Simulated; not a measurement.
**CHF4 (charge −1): single-point calculation**

The run: single-point calculation of CHF4, charge −1, SMILES [F-].FC(F)F. Method and program: RKS r2SCAN-D4/def2-TZVPPD.

The geometry: rigid move from PBE0-D4/def2-TZVPD.

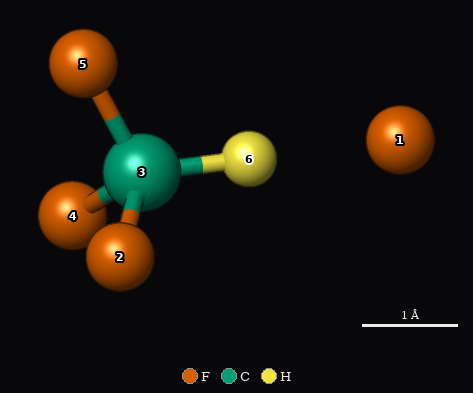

The input geometry (ball-and-stick view, seen at a tilt; atoms are numbered from 1 in the order of the input). Bond lengths as drawn: C–F 1.36 Å and C–H 1.16 Å.

**Results in brief**

- outcome: converged
- total energy: −11922.5662 eV
- mean-field energy: −11922.5477 eV
- dispersion energy: −0.0185 eV
- SCF solution under orbital rotations: stable
- hardware: 4 threads of Arm Neoverse V1, 23 GiB of memory available, shared host
- wall time: 3 s (CPU time 11 s)
- peak memory: 0.43 GiB

**Input**
```yaml
crystal:
  periodic: [false, false, false]
  atoms:
    - {symbol: F, position_ang: [0.056013, 0.276364, -2.250302]}
    - {symbol: F, position_ang: [-0.036038, 1.107214, 1.221884]}
    - {symbol: C, position_ang: [-0.013280, -0.065537, 0.533551]}
    - {symbol: F, position_ang: [1.058432, -0.745871, 1.021654]}
    - {symbol: F, position_ang: [-1.102302, -0.755535, 0.966679]}
    - {symbol: H, position_ang: [0.015439, 0.076117, -0.620189]}
basis:
  gaussian: {orbitals: "def2-TZVPPD.json"}
total_charge: -1
hamiltonian: {xc: r2scan, dispersion: d4}
```

Command:
```bash
dft run in.yaml --threads 4 --pin off --events-out ev --progress --plain --max-ram 9574MiB
```

**What the program printed**
```
Functional definition: r2SCAN
  name "r2SCAN"
  cite "Furness, Kaplan, Ning, Perdew & Sun, J. Phys. Chem. Lett. 11, 8208 (2020) doi:10.1021/acs.jpclett.0c02405"
  cite "Furness, Kaplan, Ning, Perdew & Sun, J. Phys. Chem. Lett. 11, 9248 (2020) doi:10.1021/acs.jpclett.0c03077"
  parent r2scan
  parameter k0 = 0.174
  parameter k1 = 0.065
  parameter a1 = 4.9479
  exchange = r2scan_x(k0 = k0, k1 = k1, a1 = a1)
  correlation = r2scan_c
1021 factors; their error is unknown
mean field evaluation 1: about -11920.3943 eV, gradient 3.3e1 eV
mean field evaluation 2: about -11826.9063 eV, gradient 1.8e2 eV
mean field evaluation 4: about -11922.4935 eV, gradient 6.8e0 eV
mean field evaluation 8: about -11922.5615 eV, gradient 2.3e-1 eV
mean field evaluation 16: about -11922.5477 eV, gradient 7.6e-5 eV
mean field -11922.54770565 eV, -438.1455467894 hartree, gradient 2.2e-5 eV, S^2 0.000000; 0 other end points of the search recorded, 0 dependent functions left out
reference -11922.54772440 eV, -438.1455474787 hartree; 22, 22 occupied and 192, 192 virtual orbitals, 1021 factors
Total energy: -11922.56621888 eV, -438.1462271383 hartree
```
